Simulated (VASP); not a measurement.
## BeSnTe2: energy above the fitted minimum against volume, fitted and tested on a withheld row

System: BeSnTe2, 2 Te, 1 Sn and 1 Be in the cell, space group P4/mmm. It takes the structure of COD entry 1537798, SnS (space group 225 there), with some of its atoms replaced by other elements, volume scaled by an estimate. From the study “A VASP study of BeSnTe2 (PBE): structure first, properties next”.

Method: Birch-Murnaghan fit, PBE; plane waves and PAW; invented cell (VASP 6.6.1). The other levels ran on the cell relaxed with PBE, and without spin-orbit coupling unless named. Spin-orbit coupling is left out, and with elements this heavy it would split and shift bands near the Fermi level. The k-sampling is coarse for a metal, so the Fermi level, pressures and the shape of the cell carry errors. All values are for a static lattice at zero temperature.

Results; the value marked ? is withheld:

| volume (Å³/atom) | energy above the fitted minimum (eV/atom) |
| --- | --- |
| 25.183 | 0.01649 |
| 25.719 | 0.00702 |
| 26.255 | 0.00167 |
| 26.791 | 0.00000 |
| 27.326 | ? |
| 27.862 | 0.00613 |
| 28.398 | 0.01326 |

Q: Fit the rows given and predict the energy above the fitted minimum at volume = 27.326 Å³/atom.

**Law.** Energy against volume follows the Birch–Murnaghan form, which is a polynomial in the Eulerian strain: third order, a cubic in t = (V/26.791)^(−2/3) − 1. In symbols, E = c0 + c1 t + c2 t² + c3 t³, with energy above the fitted minimum in eV/atom.

**Fit.** Least squares on 6 rows gives c0 = 1.0652e-6, c1 = -0.0023644, c2 = 9.20532 and c3 = 3.37268.

| volume (Å³/atom) | t | computed | fit | computed − fit |
| --- | --- | --- | --- | --- |
| 25.183 | 0.042128 | 0.01649 | 0.016491 | -0.000001 |
| 25.719 | 0.027598 | 0.00702 | 0.007018 | 0.000002 |
| 26.255 | 0.013564 | 0.00167 | 0.001671 | -0.000001 |
| 26.791 | 0 | 0.00000 | 0.000001 | -0.000001 |
| 27.862 | -0.025793 | 0.00613 | 0.006128 | 0.000002 |
| 28.398 | -0.038091 | 0.01326 | 0.013261 | -0.000001 |

The slope vanishes at t = 1.28e-4, so the minimum lies at V = 26.791 × (1 + t)^(−3/2) = 26.79 Å³/atom. There B = V d²E/dV² = (4/9)(1 + t)² (d²E/dt²) / V = 49 GPa.

**Prediction.** At volume = 27.326 Å³/atom, t = -0.013095, so the law predicts 0.001603 eV/atom. The computed value is 0.00161 eV/atom, within one unit of its last digit of the prediction. The row lies between fitted rows, so this is an interpolation. The miss is of the size of the rounding of the printed values.

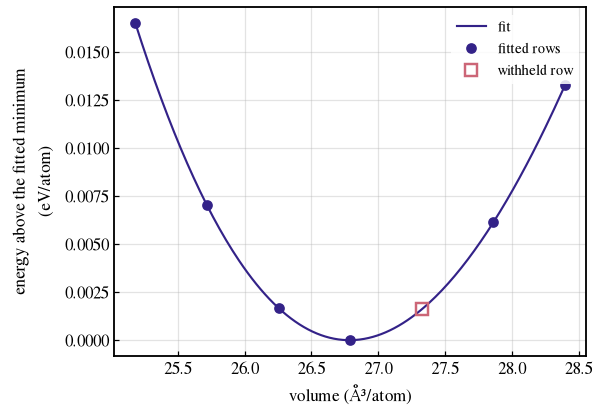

The rows, the fitted law and the withheld row.

Wall times in the study that this comes from, which may hold more runs than are used here (VASP, PBE, BeSnTe2, 4 atoms, cutoff 400 eV), all on 2 MPI ranks of Intel Xeon Platinum 8375C at 2.90GHz (Ice Lake), shared host:

| run | k-mesh | runs | wall time |
| --- | --- | --- | --- |
| cell relaxation | 4×4×3 | 1 | 13 s |
| cell relaxation | 5×5×4 | 1 | 32 s |
| SCF | 5×5×4 | 8 | 13 to 16 s each |
| SCF and bands | 5×5×4 | 1 | 1.7 min |
| SCF and DOS | 8×8×6 | 1 | 59 s |

[Hosts, paths, dates, database ids (printed as entryN), source tags and the programs' standing remarks are cut or masked in the printed files.]

[A measured line is paired with the nearest computed mode of its activity, which favours agreement.]

[In band tables of VASP the shares of atoms and orbitals are scaled to a sum of 1 inside the atoms' spheres.]
